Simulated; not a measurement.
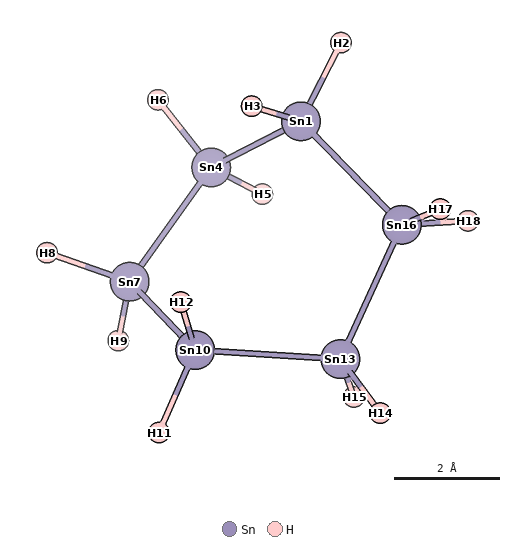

Fig. 1: The structure (ball-and-stick view, seen at a tilt; atoms are numbered from 1 in the order of the input). Sticks mark near contacts. Bond lengths as drawn: H–Sn 1.73 to 1.74 Å and Sn–Sn 2.81 to 2.82 Å.

## Run report: Sn$_{6}$H$_{12}$, single-point calculation

System: Sn$_{6}$H$_{12}$ (cyclo-(SnH2)6).
Method: RKS PBE0-D4/def2-TZVP.

The geometry comes from this level: PBE-D4/def2-SVP.

Input
```yaml
crystal:
  periodic: [false, false, false]
  atoms:
    - {symbol: Sn, position_ang: [2.574270, -0.168674, 0.022315]}
    - {symbol: H, position_ang: [4.182368, -0.441285, -0.570672]}
    - {symbol: H, position_ang: [2.721710, 0.420492, 1.647439]}
    - {symbol: Sn, position_ang: [1.237479, 1.760917, -1.523472]}
    - {symbol: H, position_ang: [0.888374, 1.068285, -3.076542]}
    - {symbol: H, position_ang: [2.242206, 3.149873, -1.796598]}
    - {symbol: Sn, position_ang: [-1.182756, 2.512565, -0.294053]}
    - {symbol: H, position_ang: [-0.966349, 4.002015, 0.570038]}
    - {symbol: H, position_ang: [-2.392215, 2.793004, -1.506965]}
    - {symbol: Sn, position_ang: [-2.069407, 0.499073, 1.457921]}
    - {symbol: H, position_ang: [-3.740361, 0.731321, 1.865330]}
    - {symbol: H, position_ang: [-1.164585, 0.600018, 2.934745]}
    - {symbol: Sn, position_ang: [-1.651615, -2.032597, 0.310645]}
    - {symbol: H, position_ang: [-2.428384, -3.275181, 1.241248]}
    - {symbol: H, position_ang: [-2.378310, -2.044109, -1.265863]}
    - {symbol: Sn, position_ang: [1.102337, -2.564849, 0.050942]}
    - {symbol: H, position_ang: [1.633091, -3.577106, 1.356928]}
    - {symbol: H, position_ang: [1.392157, -3.433773, -1.423396]}
basis:
  gaussian: {orbitals: def2-TZVP, initial_orbitals: start.molden}
hamiltonian: {xc: pbe0, dispersion: d4}
scf: {omitted_lower_state_checks: [starts]}
output: {orbitals: {seedname: orbitals}}
```

Launched with:
```bash
dft run in.yaml --threads 4 --pin off --events-out ev --progress --plain --max-ram 6963MiB
```

Output
```
Functional definition: PBE0
  name "PBE0"
  cite "Adamo & Barone, J. Chem. Phys. 110, 6158 (1999) doi:10.1063/1.478522"
  cite "Perdew, Burke & Ernzerhof, Phys. Rev. Lett. 77, 3865 (1996) doi:10.1103/PhysRevLett.77.3865"
  parent pbe
  parameter a = 0.25
  parameter kappa = 0.804
  parameter beta = 0.06672455060314922
  exchange = (1 - a)*pbe_x(kappa = kappa, mu = beta*pi^2/3) + a*exact_x
  correlation = pbe_c(beta = beta)
these checks for a lower state are left out or cut short: starts
3294 factors; their error is unknown
mean field evaluation 1: about -35185.3718 eV, gradient 2.4e1 eV
mean field evaluation 2: about -35186.2157 eV, gradient 8.3e-1 eV
mean field evaluation 4: about -35186.6600 eV, gradient 3.9e-1 eV
mean field evaluation 8: about -35186.6601 eV, gradient 2.1e-5 eV
mean field -35186.66013788 eV, -1293.0859096922 hartree, gradient 2.1e-5 eV, S^2 0.000000; 0 other end points of the search recorded, 0 dependent functions left out
reference -35186.66021388 eV, -1293.0859124853 hartree; 72, 72 occupied and 300, 300 virtual orbitals, 3294 factors
Total energy: -35187.29765200 eV, -1293.1093379041 hartree
Checks for a lower state left out: starts
```

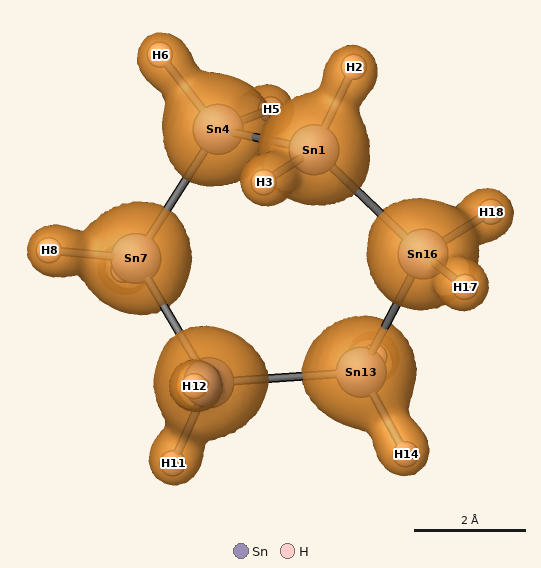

Fig. 2: Isosurface of the electron density at 0.5 e/Å³ (orange), seen at a tilt. At this value the surface falls into six separate pieces. It is pinched off along the Sn–Sn (2.81 Å) contacts. On the grid the lowest density along these lines, outside the cores, is 0.39 e/Å³ (Sn–Sn, 2.81 Å) and 0.73 e/Å³ (Sn–H, 1.73 Å).

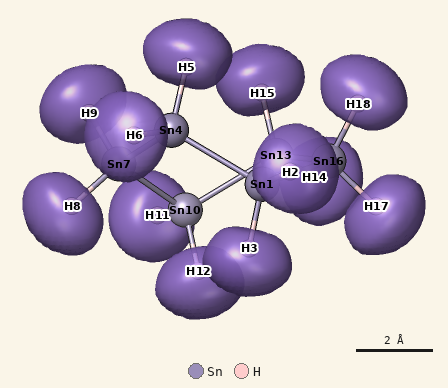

Fig. 3: Isosurface of the ELF at 0.85 (purple), seen from the side. Core shells and regions of very low density are left out. Values along the shortest contacts: Sn–Sn (2.81 Å): the ELF peaks at about 0.75 between the atoms, which marks a covalent bond. Sn–H (1.73 Å): the ELF climbs to about 1 towards the hydrogen, as it does in any bond to H.

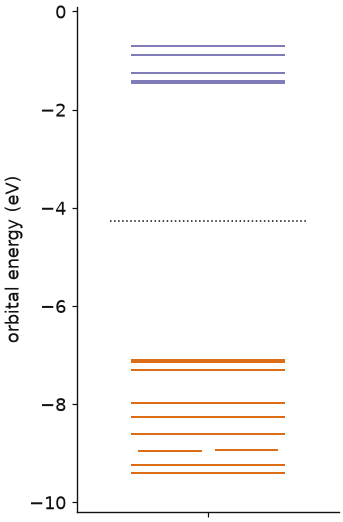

Fig. 4: Orbital energies near the frontier; the dotted line parts filled from empty levels, and levels within 0.02 eV of each other stand side by side. Highest filled −7.11 eV, lowest empty −1.45 eV, 5.66 eV apart.

Key numbers

- outcome: converged
- total energy: −35187.2977 eV
- mean-field energy: −35186.6602 eV
- dispersion energy: −0.6374 eV
- SCF solution under orbital rotations: stable
- HOMO: −7.11 eV
- LUMO: −1.45 eV
- hardware: 4 threads of INTEL XEON PLATINUM @ 2.30GHz, 23 GiB of memory available, shared host
- wall time: 13 s (CPU time 46 s)
- peak memory: 2.5 GiB

Hardware used: 4 threads of Intel Xeon Platinum 8581C. The machine was shared with other jobs. The program was a development build.
